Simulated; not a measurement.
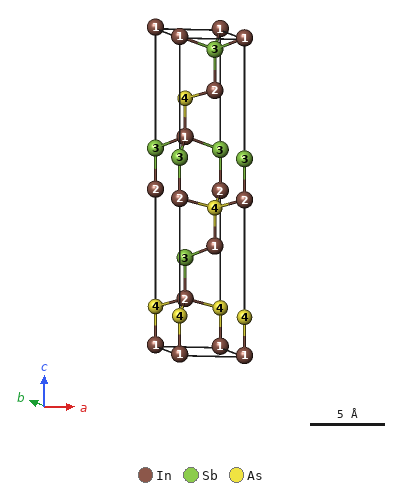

**Figure 1.** The starting structure (ball-and-stick view of the cell 3 times as large as that of the calculation, set on its symmetry axes, seen slightly off an axis; atoms are numbered from 1 in the order of the input). An atom can appear more than once, as a periodic image.

Run report: In₂SbAs, geometry relaxation (part 1 of 2)

In₂SbAs (R3m, 4 atoms in the cell), computed with DFT PBEsol, scalar-relativistic, plane waves, PAW, no spin polarisation.

The structure derives from a Materials Project entry. It belongs to a series of runs on one base structure; here: relaxed at 8 GPa. Figures and captions count atoms from 1; the log counts them from 0 in places.

**Input**
```yaml
crystal:
  lattice:
    - [2.2294721634, 1.2871863537, 7.2928067401]
    - [-2.2294721634, 1.2871863537, 7.2928067401]
    - [0.0, -2.5743727074, 7.2928067401]
  atoms:
    - { symbol: In, position: [0.9948890034, 0.9948890034, 0.9948890034] }
    - { symbol: In, position: [0.5048716285, 0.5048716285, 0.5048716285] }
    - { symbol: Sb, position: [0.3757720007, 0.3757720007, 0.3757720007] }
    - { symbol: As, position: [0.8744673675, 0.8744673675, 0.8744673675] }
basis:
  ecutwfc: 420
kpoints:
  mp_grid: { grid: [12, 12, 12] }
hamiltonian:
  xc: pbesol
scf:
  occupations: { method: fermi_dirac, width: 0.15 }
output:
  forces: true
  stress: true
  eigenvalues: true
  write_density: true
  write_potential: true
  elf: true
  volumetric_format: npy
relax:
  adjacent_minimum: "off"
  f_tol: 0.001
  max_steps: 60
  cell: { stress_tol: 0.02, p_target: 8.0 }
```

Launched with:
```bash
dft run input.yaml --threads 2 --pin off --max-ram 7168MiB --backend cpu --events-out ev --progress --plain --runs-dir out
```

**Output**
```
basis.fft_grid_basis auto: the FFT boxes are laid along the combinations [[1, -1, 0], [0, 1, 0], [0, -1, 1]] of the cell's own vectors, 4.459, 7.734 and 4.459 Å long. The dense box has 30×54×30 points. Along the cell's own vectors, as sized, it would have 54×54×54, 3.24 times as many. Of the 6 symmetry operations that the crystal satisfies within crystal.symmetry.tolerance (time reversal apart; of a slab, those that keep its plane) the dense box along the cell's own vectors carries 6, and the one as laid loses 4 of those. basis.fft_grid_basis: typed keeps the cell's own vectors: state it where this run's energies or levels are differenced outside the engine with another run's, or held beside a run that keeps those vectors. Those combinations have planes normal to reciprocal vector 3, as the cell's own vectors have. Each planar average written beside output.write_density, output.write_potential has a row for each plane of the box: 30. The volumetric files lie along those combinations, not along the cell's own vectors: a cube or XSF file states them, and fields.json those of NumPy files.
band count auto-derived: 35 (N_el = 56.0; filled up to band 28; 34 by the electrons, moments and atoms)
Engine: dft, x86_64-unknown-linux-gnu
Pseudopotentials: kind: paw
Pseudopotential: In, paw, valence charge 13, recommended cutoff 420 eV (normal), In.paw
Pseudopotential: Sb, paw, valence charge 15, recommended cutoff 420 eV (normal), Sb.paw
Pseudopotential: As, paw, valence charge 15, recommended cutoff 420 eV (normal), As.paw
Functional definition: PBEsol
  exchange = pbesol_x
  correlation = pbesol_c
Crystal: 4 atoms, lattice volume = 125.571 Å³
Basis set: ecut = 420 eV, 2467 PW (Γ), FFT grids on a1−a2, a2, −a2+a3, exchange–correlation on 60×108×60 points (8 copies of the dense FFT grid, shifted against one another)
Bands: 35, of which v1, the nominal top of the filled ones, is band 28 counted from 1 (27 counted from 0)
Symmetry: 6 space group operations
Space group: R3m (ITA 160), of the structure as read, at distance tolerance 5.0e-5 Å
k-points: 189 of 1728 (time reversal used)
Non-local potential: In, projectors of the file, l = 0: 2, l = 1: 2, l = 2: 2, l = 3: 2
Non-local potential: Sb, projectors of the file, l = 0: 2, l = 1: 2, l = 2: 2, l = 3: 2
Non-local potential: As, projectors of the file, l = 0: 2, l = 1: 2, l = 2: 3, l = 3: 1
PAW form: soft (Blöchl's): semilocal exchange-correlation on the pseudo side does not see the compensation charge
PAW frozen core: In, regenerated for the run's functional, and the local potential with it (the file was generated under x = pbe(κ = 0.804, μ = 0.2195149727645171), c = pbe(β = 0.06672455060314922))
PAW frozen core: Sb, regenerated for the run's functional, and the local potential with it (the file was generated under x = pbe(κ = 0.804, μ = 0.2195149727645171), c = pbe(β = 0.06672455060314922))
PAW frozen core: As, regenerated for the run's functional, and the local potential with it (the file was generated under x = pbe(κ = 0.804, μ = 0.2195149727645171), c = pbe(β = 0.06672455060314922))
PAW one-centre angular grid: In, 590 points (default); XC on 64 Gauss nodes
PAW one-centre angular grid: Sb, 590 points (default); XC on 64 Gauss nodes
PAW one-centre angular grid: As, 590 points (default); XC on 64 Gauss nodes
Initial density: superposition of atomic densities (neutral atoms: chi_scale 0, normalization atom), corrected by the library's trained network
Initial wavefunctions: pseudopotential atomic-orbital guess
Functional: x = pbesol(κ = 0.804, μ = 0.12345679012345678), c = pbesol(β = 0.046)
SCF iter   1: F=—  HF=-22272.400332 eV  |F-HF|=—  |Δ(HF+E_count)|=         —  Δρ=4.24e-3  dr2=4.44e-2  ethr=1.77e-3  ⟨swp⟩=6.5  Hψ=27953  notcnv=0
preconditioner: auto → Kerker (q_TF=auto, 2.385 Å⁻¹)  [metal: Δε(μ)=0.078 eV  Ē_g=13.822 eV  σ=0.150 eV  W_gap=0.13  n_scr=28 (ndim 8)  ℏωp=19.9 eV  f_vac=0.109  D(μ)=0.21/eV (n_scr^D=0)]
SCF iter   2: F=—  HF=-22272.388021 eV  |F-HF|=—  |Δ(HF+E_count)|=   1.23e-2  Δρ=2.53e-3  dr2=1.74e-2  ethr=7.94e-5  ⟨swp⟩=1.0  Hψ=8127  notcnv=0
SCF iter   3: F=—  HF=-22272.384276 eV  |F-HF|=—  |Δ(HF+E_count)|=   3.74e-3  Δρ=9.14e-4  dr2=2.45e-3  ethr=3.11e-5  ⟨swp⟩=3.0  Hψ=11971  notcnv=0
SCF iter   4: F=—  HF=-22272.383985 eV  |F-HF|=—  |Δ(HF+E_count)|=   2.91e-4  Δρ=5.23e-4  dr2=8.43e-4  ethr=4.37e-6  ⟨swp⟩=2.0  Hψ=11768  notcnv=0
SCF iter   5: F=—  HF=-22272.384173 eV  |F-HF|=—  |Δ(HF+E_count)|=   1.88e-4  Δρ=2.62e-4  dr2=1.54e-4  ethr=1.51e-6  ⟨swp⟩=2.1  Hψ=9983  notcnv=0
SCF iter   6: F=—  HF=-22272.384184 eV  |F-HF|=—  |Δ(HF+E_count)|=   1.15e-5  Δρ=1.42e-4  dr2=3.51e-5  ethr=2.76e-7  ⟨swp⟩=2.0  Hψ=11919  notcnv=0
SCF iter   7: F=—  HF=-22272.384177 eV  |F-HF|=—  |Δ(HF+E_count)|=   7.59e-6  Δρ=3.68e-5  dr2=6.88e-6  ethr=6.26e-8  ⟨swp⟩=2.0  Hψ=11864  notcnv=0
SCF iter   8: F=—  HF=-22272.384177 eV  |F-HF|=—  |Δ(HF+E_count)|=   5.94e-7  Δρ=1.70e-5  dr2=1.76e-6  ethr=1.23e-8  ⟨swp⟩=2.0  Hψ=7727  notcnv=0
SCF iter   9: F=—  HF=-22272.384177 eV  |F-HF|=—  |Δ(HF+E_count)|=   2.41e-7  Δρ=9.36e-6  dr2=2.31e-7  ethr=3.14e-9  ⟨swp⟩=2.2  Hψ=11876  notcnv=0
SCF iter  10: F=-22272.384178 eV  HF=-22272.384177 eV  |F-HF|=1.99e-8  |Δ(HF+E_count)|=   2.40e-8  Δρ=3.04e-6  dr2=1.49e-8  ethr=1.79e-10  ⟨swp⟩=10.1  Hψ=44070  notcnv=0
SCF 1 converged in 10 iterations: F = -22272.384178 eV  dr2 = 1.49e-8
  greatest PAW one-centre occupation: 0.999 electrons in one spin orbital (limit 2), on the As atom at site 3 (counted from 0), in its partial waves of l = 2
relax step   1: F+E_penalty+E_count = -22272.38417751 eV  Δ(F+E_penalty+E_count) = +0.000e0 eV  max|allowed force component| = 4.167e-4 eV/Å  Δτ_max = 0.0000 Å  P = +0.001 GPa  Ω = 125.571 Å³  (10 SCF iters, dr2 threshold 1.00e-7 eV, accepted)
Crystal: 4 atoms, lattice volume = 108.025 Å³
Basis set: ecut = 420 eV, 2123 PW (Γ), FFT grids on a1−a2, a2, −a2+a3, exchange–correlation on 60×108×60 points (8 copies of the dense FFT grid, shifted against one another)
Initial density: handed on by an earlier stage of this run
Initial wavefunctions: those handed on with the density
iter 1 solved again at ethr=5.90e-5 eV; its pass at ethr=3.10e-3 eV (dr2=3.30e-2 eV) is discarded
SCF iter   1: F=—  HF=-22271.901082 eV  |F-HF|=—  |Δ(HF+E_count)|=         —  Δρ=4.74e-3  dr2=3.30e-2  ethr=5.90e-5  ⟨swp⟩=1.6  Hψ=35865  notcnv=0
preconditioner: auto → Kerker (q_TF=auto, 2.445 Å⁻¹)  [metal: Δε(μ)=0.186 eV  Ē_g=14.473 eV  σ=0.150 eV  W_gap=0.30  n_scr=28 (ndim 8)  ℏωp=21.4 eV  f_vac=0.028  D(μ)=0.10/eV (n_scr^D=0)]
SCF iter   2: F=—  HF=-22271.898596 eV  |F-HF|=—  |Δ(HF+E_count)|=   2.49e-3  Δρ=3.12e-3  dr2=1.71e-2  ethr=5.89e-5  ⟨swp⟩=1.0  Hψ=6615  notcnv=0
SCF iter   3: F=—  HF=-22271.896727 eV  |F-HF|=—  |Δ(HF+E_count)|=   1.87e-3  Δρ=7.35e-4  dr2=1.86e-3  ethr=3.06e-5  ⟨swp⟩=2.3  Hψ=8748  notcnv=0
SCF iter   4: F=—  HF=-22271.896708 eV  |F-HF|=—  |Δ(HF+E_count)|=   1.90e-5  Δρ=4.61e-4  dr2=7.51e-4  ethr=3.32e-6  ⟨swp⟩=2.2  Hψ=11756  notcnv=0
SCF iter   5: F=—  HF=-22271.896718 eV  |F-HF|=—  |Δ(HF+E_count)|=   9.73e-6  Δρ=1.59e-4  dr2=1.11e-4  ethr=1.34e-6  ⟨swp⟩=2.0  Hψ=11914  notcnv=0
SCF iter   6: F=—  HF=-22271.896710 eV  |F-HF|=—  |Δ(HF+E_count)|=   7.90e-6  Δρ=6.71e-5  dr2=2.53e-5  ethr=1.98e-7  ⟨swp⟩=2.0  Hψ=7931  notcnv=0
SCF iter   7: F=—  HF=-22271.896706 eV  |F-HF|=—  |Δ(HF+E_count)|=   3.95e-6  Δρ=3.54e-5  dr2=5.36e-6  ethr=4.52e-8  ⟨swp⟩=2.1  Hψ=7608  notcnv=0
SCF iter   8: F=-22271.896706 eV  HF=-22271.896706 eV  |F-HF|=9.17e-8  |Δ(HF+E_count)|=   1.77e-7  Δρ=1.25e-5  dr2=2.95e-7  ethr=7.14e-10  ⟨swp⟩=9.4  Hψ=50004  notcnv=0
SCF 2 converged in 8 iterations: F = -22271.896706 eV  dr2 = 2.95e-7
relax step   2: F+E_penalty+E_count = -22271.89670562 eV  Δ(F+E_penalty+E_count) = +4.875e-1 eV  max|allowed force component| = 2.788e-1 eV/Å  Δτ_max = 0.0163 Å  P = +10.321 GPa  Ω = 108.025 Å³  energy of the carried Pulay correction = +3.548e-3 eV  (8 SCF iters, dr2 threshold 4.00e-7 eV, accepted)
Crystal: 4 atoms, lattice volume = 111.434 Å³
Basis set: ecut = 420 eV, 2147 PW (Γ), FFT grids on a1−a2, a2, −a2+a3, exchange–correlation on 60×108×60 points (8 copies of the dense FFT grid, shifted against one another)
iter 1 solved again at ethr=6.01e-6 eV; its pass at ethr=3.10e-3 eV (dr2=3.37e-3 eV) is discarded
SCF iter   1: F=—  HF=-22272.090265 eV  |F-HF|=—  |Δ(HF+E_count)|=         —  Δρ=1.71e-3  dr2=3.29e-3  ethr=6.01e-6  ⟨swp⟩=2.2  Hψ=35006  notcnv=0
preconditioner: auto → Kerker (q_TF=auto, 2.433 Å⁻¹)  [metal: Δε(μ)=0.080 eV  Ē_g=14.347 eV  σ=0.150 eV  W_gap=0.13  n_scr=28 (ndim 8)  ℏωp=21.1 eV  f_vac=0.066  D(μ)=0.16/eV (n_scr^D=0)]
SCF iter   2: F=—  HF=-22272.089867 eV  |F-HF|=—  |Δ(HF+E_count)|=   3.98e-4  Δρ=9.50e-4  dr2=1.33e-3  ethr=5.87e-6  ⟨swp⟩=1.0  Hψ=6615  notcnv=0
SCF iter   3: F=—  HF=-22272.089765 eV  |F-HF|=—  |Δ(HF+E_count)|=   1.02e-4  Δρ=2.21e-4  dr2=1.72e-4  ethr=2.37e-6  ⟨swp⟩=2.9  Hψ=9805  notcnv=0
SCF iter   4: F=—  HF=-22272.089785 eV  |F-HF|=—  |Δ(HF+E_count)|=   2.06e-5  Δρ=9.88e-5  dr2=3.49e-5  ethr=3.06e-7  ⟨swp⟩=2.0  Hψ=11902  notcnv=0
SCF iter   5: F=—  HF=-22272.089783 eV  |F-HF|=—  |Δ(HF+E_count)|=   2.20e-6  Δρ=5.63e-5  dr2=1.25e-5  ethr=6.23e-8  ⟨swp⟩=2.0  Hψ=11878  notcnv=0
SCF iter   6: F=—  HF=-22272.089782 eV  |F-HF|=—  |Δ(HF+E_count)|=   7.86e-7  Δρ=1.79e-5  dr2=1.58e-6  ethr=2.24e-8  ⟨swp⟩=2.0  Hψ=11916  notcnv=0
SCF iter   7: F=-22272.089782 eV  HF=-22272.089782 eV  |F-HF|=1.89e-7  |Δ(HF+E_count)|=   2.74e-7  Δρ=7.96e-6  dr2=3.76e-7  ethr=7.14e-10  ⟨swp⟩=11.5  Hψ=48438  notcnv=0
SCF 3 converged in 7 iterations: F = -22272.089782 eV  dr2 = 3.76e-7
relax step   3: F+E_penalty+E_count = -22272.08978184 eV  Δ(F+E_penalty+E_count) = -1.931e-1 eV  max|allowed force component| = 4.961e-2 eV/Å  Δτ_max = 0.0257 Å  P = +7.536 GPa  Ω = 111.434 Å³  energy of the carried Pulay correction = +2.817e-3 eV  (7 SCF iters, dr2 threshold 4.00e-7 eV, accepted)
Crystal: 4 atoms, lattice volume = 110.849 Å³
Basis set: ecut = 420 eV, 2135 PW (Γ), FFT grids on a1−a2, a2, −a2+a3, exchange–correlation on 60×108×60 points (8 copies of the dense FFT grid, shifted against one another)
iter 1 solved again at ethr=2.17e-7 eV; its pass at ethr=3.10e-3 eV (dr2=1.22e-4 eV) is discarded
SCF iter   1: F=—  HF=-22272.061770 eV  |F-HF|=—  |Δ(HF+E_count)|=         —  Δρ=2.81e-4  dr2=8.73e-5  ethr=2.17e-7  ⟨swp⟩=3.0  Hψ=33858  notcnv=0
preconditioner: auto → Kerker (q_TF=auto, 2.435 Å⁻¹)  [metal: Δε(μ)=0.083 eV  Ē_g=14.364 eV  σ=0.150 eV  W_gap=0.14  n_scr=28 (ndim 8)  ℏωp=21.2 eV  f_vac=0.056  D(μ)=0.15/eV (n_scr^D=0)]
SCF iter   2: F=—  HF=-22272.061761 eV  |F-HF|=—  |Δ(HF+E_count)|=   8.90e-6  Δρ=1.56e-4  dr2=3.45e-5  ethr=1.56e-7  ⟨swp⟩=1.0  Hψ=6615  notcnv=0
SCF iter   3: F=—  HF=-22272.061758 eV  |F-HF|=—  |Δ(HF+E_count)|=   2.69e-6  Δρ=3.64e-5  dr2=3.78e-6  ethr=6.17e-8  ⟨swp⟩=2.8  Hψ=9604  notcnv=0
SCF iter   4: F=—  HF=-22272.061759 eV  |F-HF|=—  |Δ(HF+E_count)|=   6.93e-7  Δρ=1.59e-5  dr2=6.57e-7  ethr=6.74e-9  ⟨swp⟩=2.0  Hψ=11909  notcnv=0
SCF iter   5: F=-22272.061759 eV  HF=-22272.061759 eV  |F-HF|=5.68e-8  |Δ(HF+E_count)|=   5.11e-8  Δρ=8.80e-6  dr2=1.98e-7  ethr=7.14e-10  ⟨swp⟩=10.8  Hψ=47837  notcnv=0
SCF 4 converged in 5 iterations: F = -22272.061759 eV  dr2 = 1.98e-7
  Residual-converged pass: ⟨swp⟩=1.0  Hψ=7373  notcnv=0  max |occ|·‖R‖ = 7.0e-9 eV (tolerance 1.0e-8 eV)  dr2=1.98e-7  dr2_onsite=5.12e-8  max |Δocc| = 2.6e-11
relax step   4: F+E_penalty+E_count = -22272.06175871 eV  Δ(F+E_penalty+E_count) = +2.802e-2 eV  max|allowed force component| = 4.270e-3 eV/Å  Δτ_max = 0.0043 Å  P = +7.978 GPa  Ω = 110.849 Å³  energy of the carried Pulay correction = +2.941e-3 eV  (5 SCF iters, dr2 threshold 4.00e-7 eV, accepted)
Crystal: 4 atoms, lattice volume = 110.820 Å³
iter 1 solved again at ethr=1.58e-9 eV; its pass at ethr=3.10e-3 eV (dr2=8.83e-7 eV) is discarded
SCF iter   1: F=—  HF=-22272.060328 eV  |F-HF|=—  |Δ(HF+E_count)|=         —  Δρ=2.02e-5  dr2=7.61e-7  ethr=1.58e-9  ⟨swp⟩=3.6  Hψ=35250  notcnv=0
preconditioner: auto → Kerker (q_TF=auto, 2.435 Å⁻¹)  [metal: Δε(μ)=0.083 eV  Ē_g=14.366 eV  σ=0.150 eV  W_gap=0.14  n_scr=28 (ndim 8)  ℏωp=21.2 eV  f_vac=0.057  D(μ)=0.15/eV (n_scr^D=0)]
SCF iter   2: F=—  HF=-22272.060330 eV  |F-HF|=—  |Δ(HF+E_count)|=   2.01e-6  Δρ=1.22e-5  dr2=3.93e-7  ethr=1.36e-9  ⟨swp⟩=1.7  Hψ=9567  notcnv=0
SCF iter   3: F=—  HF=-22272.060330 eV  |F-HF|=—  |Δ(HF+E_count)|=   2.07e-8  Δρ=5.12e-6  dr2=1.14e-7  ethr=7.01e-10  ⟨swp⟩=2.3  Hψ=11930  notcnv=0
SCF iter   4: F=—  HF=-22272.060330 eV  |F-HF|=—  |Δ(HF+E_count)|=  3.24e-10  Δρ=2.26e-6  dr2=1.89e-8  ethr=2.04e-10  ⟨swp⟩=2.0  Hψ=11892  notcnv=0
SCF iter   5: F=—  HF=-22272.060330 eV  |F-HF|=—  |Δ(HF+E_count)|=  9.24e-10  Δρ=7.35e-7  dr2=2.72e-9  ethr=3.38e-11  ⟨swp⟩=3.0  Hψ=12607  notcnv=0
SCF iter   6: F=-22272.060330 eV  HF=-22272.060330 eV  |F-HF|=3.71e-10  |Δ(HF+E_count)|=  4.26e-10  Δρ=3.54e-7  dr2=6.98e-10  ethr=2.99e-12  ⟨swp⟩=7.5  Hψ=33207  notcnv=0
SCF 5 converged in 6 iterations: F = -22272.060330 eV  dr2 = 6.98e-10
relax step   5: F+E_penalty+E_count = -22272.06033003 eV  Δ(F+E_penalty+E_count) = +1.429e-3 eV  max|allowed force component| = 4.706e-4 eV/Å  Δτ_max = 0.0004 Å  P = +8.000 GPa  Ω = 110.820 Å³  energy of the carried Pulay correction = +2.948e-3 eV  (6 SCF iters, dr2 threshold 1.67e-9 eV, accepted)
Basis set: ecut = 420 eV, 2135 PW (Γ), FFT grids on a1−a2, a2, −a2+a3, exchange–correlation on 60×100×60 points (8 copies of the dense FFT grid, shifted against one another)
Initial wavefunctions: pseudopotential atomic-orbital guess (no wavefunctions were taken with the density)
iter 1 solved again at ethr=3.83e-7 eV; its pass at ethr=3.10e-3 eV (dr2=2.15e-4 eV) is discarded
SCF iter   1: F=—  HF=-22272.057444 eV  |F-HF|=—  |Δ(HF+E_count)|=         —  Δρ=1.57e-4  dr2=4.56e-6  ethr=3.83e-7  ⟨swp⟩=2.8  Hψ=44520  notcnv=0
SCF iter   2: F=—  HF=-22272.057442 eV  |F-HF|=—  |Δ(HF+E_count)|=   1.96e-6  Δρ=8.00e-5  dr2=1.28e-6  ethr=8.14e-9  ⟨swp⟩=2.0  Hψ=11569  notcnv=0
SCF iter   3: F=—  HF=-22272.057443 eV  |F-HF|=—  |Δ(HF+E_count)|=   8.45e-7  Δρ=2.10e-5  dr2=1.61e-7  ethr=2.29e-9  ⟨swp⟩=2.0  Hψ=8557  notcnv=0
SCF iter   4: F=—  HF=-22272.057443 eV  |F-HF|=—  |Δ(HF+E_count)|=   7.55e-9  Δρ=3.26e-6  dr2=1.23e-8  ethr=2.88e-10  ⟨swp⟩=2.1  Hψ=11871  notcnv=0
SCF iter   5: F=—  HF=-22272.057443 eV  |F-HF|=—  |Δ(HF+E_count)|=   8.39e-9  Δρ=1.17e-6  dr2=1.47e-9  ethr=2.19e-11  ⟨swp⟩=2.0  Hψ=11893  notcnv=0
SCF iter   6: F=—  HF=-22272.057443 eV  |F-HF|=—  |Δ(HF+E_count)|=  2.62e-10  Δρ=2.32e-7  dr2=1.85e-10  ethr=2.63e-12  ⟨swp⟩=2.4  Hψ=11684  notcnv=0
SCF iter   7: F=—  HF=-22272.057443 eV  |F-HF|=—  |Δ(HF+E_count)|=  3.64e-12  Δρ=9.04e-8  dr2=2.37e-11  ethr=1.00e-12  ⟨swp⟩=1.1  Hψ=6625  notcnv=0
SCF iter   8: F=-22272.057443 eV  HF=-22272.057443 eV  |F-HF|=1.09e-11  |Δ(HF+E_count)|=  3.64e-12  Δρ=2.95e-8  dr2=2.45e-12  ethr=1.00e-12  ⟨swp⟩=6.2  Hψ=27820  notcnv=0
SCF 6 converged in 8 iterations: F = -22272.057443 eV  dr2 = 2.45e-12
relax step   6: F+E_penalty+E_count = -22272.05744296 eV  Δ(F+E_penalty+E_count) = +2.887e-3 eV  max|allowed force component| = 4.380e-4 eV/Å  Δτ_max = 0.0000 Å  P = +7.994 GPa  Ω = 110.820 Å³  stress off target by 5.79e-3 GPa  SCF on the basis re-selected at this cell (its energy is not comparable with the rows above)  (8 SCF iters)
```

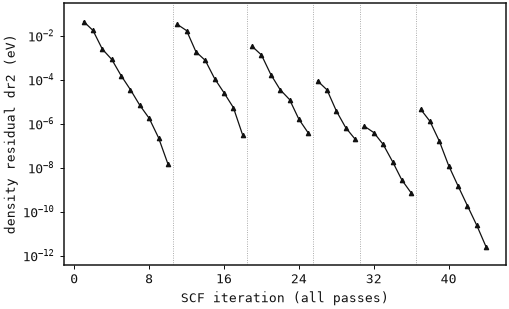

**Figure 2.** Convergence of the self-consistent field: density residual dr2 against the SCF iteration. The dotted lines part the SCF passes of the relaxation: geometry steps, rejected trials and re-solves on a re-selected basis. The 6 passes take 5 to 10 iterations each, 44 in all.

Time and hardware: the PBEsol cell relaxation behind this (4 atoms in its input) took 4.7 min on 2 threads of Intel Xeon Platinum 8259CL (Skylake/Cascade Lake), with a peak memory of 0.95 GiB. The host was shared, and the program was a development build.
